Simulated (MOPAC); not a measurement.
# C2H4O (SMILES CC=O) at PM7

What is the adiabatic ionisation energy of C2H4O at PM7? 

The calculation is run with MOPAC 23.2.5.

1 further run of the same task is left out (set aside as unsound or not needed).

**What was measured.**

From NIST CCCBDB, for the gas: dipole moment 2.69 D.

From Active Thermochemical Tables, for the gas at 298.15 K: heat of formation -39.5 kcal/mol.

The runs below are set against these values where they give the same quantity.

**1. The system as given**

C2H4O: 7 atoms, total charge 0, spin state singlet. SMILES: `CC=O`. All atoms were displaced at random from a relaxed shape. The run starts from this shape.

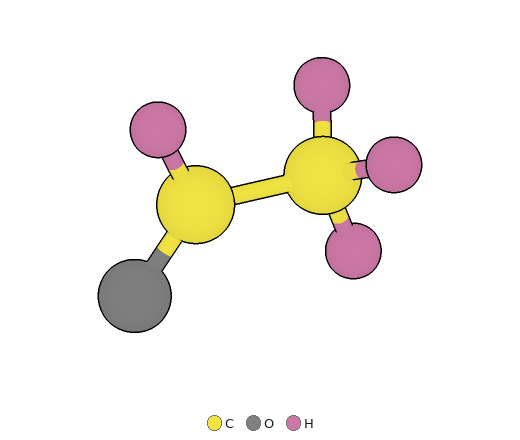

Viewed from a chosen angle; carbon yellow, oxygen grey, hydrogen pink.

**2. A geometry optimisation at PM7**

calc.mop

```
CYCLES=300 DISP GNORM=0.01 MULLIK EF GRADIENTS PM7 AUX(PRECISION=9) THREADS=1
PM7 optimise
CC=O
C     -0.498392     0.303353    -0.242235
C      0.676709    -0.431464     0.306283
O      1.556892    -0.886957    -0.332870
H     -1.435596    -0.187182     0.029469
H     -0.439029     0.370901    -1.334617
H     -0.546919     1.319538     0.180353
H      0.672950    -0.546436     1.431699
```

Started as:

```console
$ mopac calc.mop
```

calc.out (excerpt; [...] marks lines left out):

```text
MOPAC v23.2.5
PM7 CALCULATION RESULTS
[...]
 *  GNORM      - EXIT WHEN GRADIENT NORM DROPS BELOW 0.010
[...]
           Empirical Formula: C2 H4 O  =     7 atoms
      MOLECULAR POINT GROUP   :   Cs
[...]
 CYCLE:     1 TIME:   0.008 TIME LEFT:  2.00D  GRAD.:    82.584 HEAT: -39.89779
[...]
 CYCLE:    39 TIME:   0.000 TIME LEFT:  2.00D  GRAD.:     0.384 HEAT: -41.13019
[...]
     SCF FIELD WAS ACHIEVED
[...]
                              SUM =        -41.13019 KCAL/MOL = FINAL HEAT OF FORMATION
          TOTAL ENERGY            =       -594.81492 EV
          ELECTRONIC ENERGY       =      -1505.50831 EV
          CORE-CORE REPULSION     =        910.69339 EV
          COSMO AREA              =         81.30 SQUARE ANGSTROMS
          COSMO VOLUME            =         63.04 CUBIC ANGSTROMS
          GRADIENT NORM           =          0.38365          =       0.14500 PER ATOM
          IONIZATION POTENTIAL    =         10.296769 EV
          HOMO LUMO ENERGIES (EV) =        -10.297  0.678
          NO. OF FILLED LEVELS    =          9
          MOLECULAR WEIGHT        =         44.0530         POINT GROUP:  Cs
[...]
                             CARTESIAN COORDINATES
   1    C       -0.496014630     0.303150083    -0.238886876
   2    C        0.669282246    -0.440550083     0.340000608
   3    O        1.558069748    -0.874224255    -0.349158533
   4    H       -1.449215955    -0.176934038     0.017988811
   5    H       -0.440162987     0.355608345    -1.337115719
   6    H       -0.533940935     1.335455730     0.134013742
   7    H        0.687464349    -0.575972701     1.428960364
           Empirical Formula: C2 H4 O  =     7 atoms
      MOLECULAR POINT GROUP   :   Cs
[...]
              NET ATOMIC CHARGES AND DIPOLE CONTRIBUTIONS
  ATOM NO.   TYPE          CHARGE      No. of ELECS.   s-Pop       p-Pop
    1          C          -0.560338        4.5603     1.06552     3.49482
    2          C           0.366586        3.6334     1.13638     2.49703
    3          O          -0.437596        6.4376     1.87758     4.56001
    4          H           0.171997        0.8280     0.82800
    5          H           0.181965        0.8180     0.81804
    6          H           0.173185        0.8268     0.82682
    7          H           0.104201        0.8958     0.89580
 DIPOLE           X         Y         Z       TOTAL
 POINT-CHG.    -2.443     1.233     1.648     3.195
 HYBRID         0.020     0.018    -0.222     0.224
 SUM           -2.424     1.251     1.426     3.078
[...]
 * JOB ENDED NORMALLY *
[...]
```

It took 0.08 s on 1 thread of Arm Neoverse N1, shared host.

Steps, from the record of the run:

```csv
step,energy from the first frame kept (eV),largest force (eV/Å)
0,0.0000,2.7314
2,-0.0458,0.3687
4,-0.0509,0.2099
6,-0.0527,0.0673
8,-0.0533,0.0266
10,-0.0534,0.0283
12,-0.0535,0.0050
14,-0.0535,0.0017
16,-0.0535,0.0014
18,-0.0535,0.0014
20,-0.0532,0.0423
22,-0.0535,0.0096
24,-0.0535,0.0208
26,-0.0535,0.0021
28,-0.0535,0.0066
30,-0.0535,0.0019
32,-0.0535,0.0102
34,-0.0531,0.1563
36,-0.0534,0.0248
38,-0.0534,0.0107
```

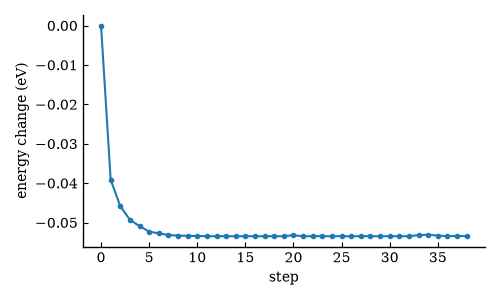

Energy along the run.

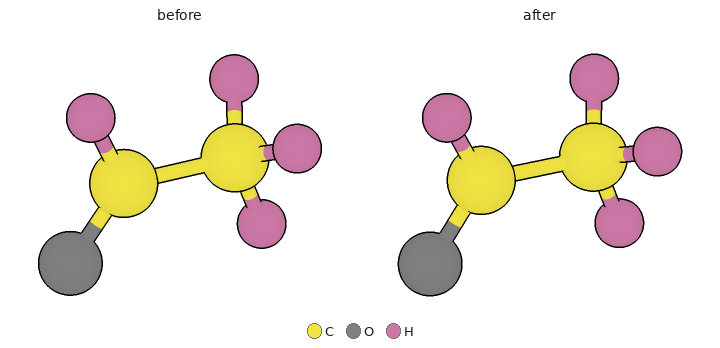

Before and after, at one scale.

After the run. Bond lengths: C1–C2 1.499 Å, C2–O3 1.205 Å, C1–H4 1.098 Å, C1–H5 1.101 Å, C1–H6 1.098 Å, C2–H7 1.097 Å. Angles: C1–C2–O3 122.1°, C1–C2–H7 117.2°, O3–C2–H7 120.7°, C2–C1–H4 111.6°, C2–C1–H5 111.7°, C2–C1–H6 111.2°, H4–C1–H5 107.4°, H4–C1–H6 107.6°, H5–C1–H6 107.2°.

**3. The doublet cation: a structure relaxation at PM7**

job.mop

```
PM7 CYCLES=300 CHARGE=1 DISP DOUBLET GNORM=0.05 AUX(PRECISION=6) T=10M THREADS=1
C2H4O optimise

C -0.496015 1 0.303150 1 -0.238887 1
C 0.669282 1 -0.440550 1 0.340001 1
O 1.558070 1 -0.874224 1 -0.349159 1
H -1.449216 1 -0.176934 1 0.017989 1
H -0.440163 1 0.355608 1 -1.337116 1
H -0.533941 1 1.335456 1 0.134014 1
H 0.687464 1 -0.575973 1 1.428960 1
```

Started as:

```console
$ mopac job.mop
```

job.out (excerpt; [...] marks lines left out):

```text
MOPAC v23.2.5
PM7 CALCULATION RESULTS
[...]
 *  GNORM      - EXIT WHEN GRADIENT NORM DROPS BELOW 0.050
[...]
           Empirical Formula: C2 H4 O  =     7 atoms
      MOLECULAR POINT GROUP   :   Cs
[...]
 CYCLE:     1 TIME:   0.008 TIME LEFT: 10.00M  GRAD.:    51.015 HEAT:  186.4289
[...]
 CYCLE:    26 TIME:   0.000 TIME LEFT: 10.00M  GRAD.:     0.050 HEAT:  185.1939
[...]
     SCF FIELD WAS ACHIEVED
[...]
                              SUM =        185.19389 KCAL/MOL = FINAL HEAT OF FORMATION
          TOTAL ENERGY            =       -585.00041 EV
          ELECTRONIC ENERGY       =      -1489.82912 EV
          CORE-CORE REPULSION     =        904.82871 EV
          COSMO AREA              =         81.46 SQUARE ANGSTROMS
          COSMO VOLUME            =         63.00 CUBIC ANGSTROMS
          GRADIENT NORM           =          0.04964          =       0.01876 PER ATOM
          IONIZATION POTENTIAL    =         19.150329 EV
          ALPHA SOMO LUMO (EV)    =        -19.150 -7.228
          BETA  SOMO LUMO (EV)    =        -19.382 -9.289
          NO. OF ALPHA ELECTRONS  =          9
          NO. OF BETA  ELECTRONS  =          8
          MOLECULAR WEIGHT        =         44.0530         POINT GROUP:  Cs
[...]
              NET ATOMIC CHARGES AND DIPOLE CONTRIBUTIONS
  ATOM NO.   TYPE          CHARGE      No. of ELECS.   s-Pop       p-Pop
    1          C          -0.483379        4.4834     1.06384     3.41953
    2          C           0.229835        3.7702     1.19468     2.57549
    3          O           0.239321        5.7607     1.90716     3.85352
    4          H           0.248876        0.7511     0.75112
    5          H           0.229955        0.7700     0.77004
    6          H           0.250071        0.7499     0.74993
    7          H           0.285321        0.7147     0.71468
 DIPOLE           X         Y         Z       TOTAL
 POINT-CHG.    -1.098     0.463     1.699     2.075
 HYBRID         0.369    -0.202    -0.093     0.430
 SUM           -0.730     0.261     1.606     1.783
[...]
                    (S**2)  =    0.767879
[...]
 * JOB ENDED NORMALLY *
[...]
```

Run time: 0.08 s. Hardware: 1 thread of Arm Neoverse N1, shared host.

Steps, from the record of the run:

| step | energy from the first frame kept (eV) | largest force (eV/Å) |
| --- | --- | --- |
| 0 | 0.0000 | 1.2704 |
| 2 | -0.0338 | 0.9334 |
| 4 | -0.0479 | 0.1661 |
| 6 | -0.0510 | 0.1914 |
| 8 | -0.0532 | 0.0850 |
| 10 | -0.0535 | 0.0126 |
| 12 | -0.0535 | 0.0132 |
| 14 | -0.0536 | 0.0036 |
| 16 | -0.0536 | 0.0027 |
| 18 | -0.0536 | 0.0013 |
| 20 | -0.0536 | 0.0015 |
| 22 | -0.0536 | 0.0050 |
| 24 | -0.0536 | 0.0023 |
| 25 | -0.0536 | 0.0015 |

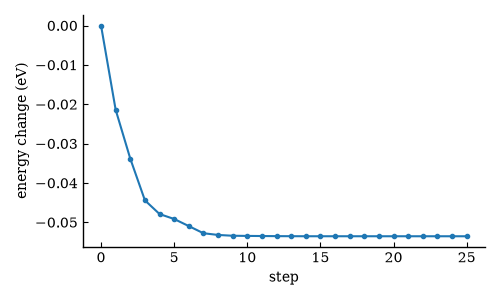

Energy along the run.

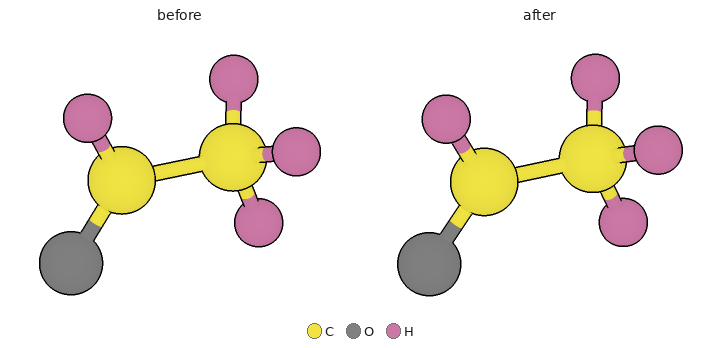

Before and after, at one scale.

After the run. Bond lengths: C1–C2 1.465 Å, C2–O3 1.221 Å, C1–H4 1.120 Å, C1–H5 1.112 Å, C1–H6 1.120 Å, C2–H7 1.142 Å. Angles: C1–C2–O3 125.2°, C1–C2–H7 118.7°, O3–C2–H7 116.1°, C2–C1–H4 112.4°, C2–C1–H5 114.5°, C2–C1–H6 112.3°, H4–C1–H5 106.4°, H4–C1–H6 104.1°, H5–C1–H6 106.3°.

**4. Results**

Level: PM7.

| quantity | value |
| --- | --- |
| run 1, PM7: total energy at the end | -21.85905 Eh |
| run 1, PM7: dipole moment | 3.08 D |
| run 1, PM7: HOMO energy | -10.30 eV |
| run 1, PM7: LUMO energy | 0.68 eV |
| run 1, PM7: HOMO–LUMO gap | 10.98 eV |
| run 1, PM7: dispersion energy | -0.29 kJ/mol |
| run 1, PM7: heat of formation | -41.1 kcal/mol |
| doublet cation: total energy at the end | -21.49837 Eh |
| doublet cation: HOMO energy (over α and β) | -19.15 eV |
| doublet cation: LUMO energy (over α and β) | -9.29 eV |
| doublet cation: dispersion energy | -0.30 kJ/mol |
| doublet cation: heat of formation | 185.2 kcal/mol |
| doublet cation: ⟨S²⟩ | 0.768 |
| adiabatic ionisation energy (to the doublet cation, no zero-point term) | 9.814 eV |

In words: The adiabatic ionisation energy (to the doublet cation, no zero-point term) is 9.81 eV (226 kcal/mol). The optimisation (run 1, PM7) took 38 steps and changed the energy by -0.053 eV. Mulliken charges (run 1, PM7) run from -0.71 on C1 to +0.34 on C2. Experiment gives 2.69 D for the dipole moment (NIST CCCBDB), so the computed value is 0.39 D (14 %) too high. The measured heat of formation at 298 K is -39.5 kcal/mol (Active Thermochemical Tables); the method is off by -1.6 kcal/mol. The optimisation (doublet cation) took 25 steps and changed the energy by -0.054 eV.
